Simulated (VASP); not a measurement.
# Band structure of InSe, by element

InSe, hexagonal, space group P6₃/mmc (No. 194); a = 4.027 Å and c = 17.197 Å. Computed with SCAN and spin–orbit coupling in VASP (6 × 6 × 2 k-points). The size of the dots shows how much of each state lies on each element, as shares of the weight projected on atoms.

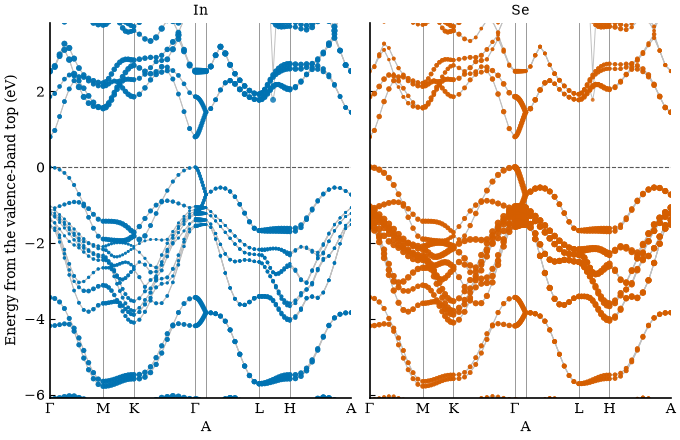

At the valence-band top, at Γ, 76 % of the weight lies on Se and 24 % on In. At the conduction-band bottom, at Γ, 52 % of the weight lies on In and 48 % on Se. Both band edges lie at Γ on this path. The gap is 0.80 eV and direct on this path, to within 0.01 eV. Whether InSe takes this structure at room conditions isn't tested here.

Run time: 52 min on 4 MPI ranks of Intel Xeon 6975P-C (Granite Rapids), shared host (VASP, SCF and bands, SCAN, spin-orbit, InSe, 8 atoms, k-mesh 6×6×2, cutoff 400 eV).
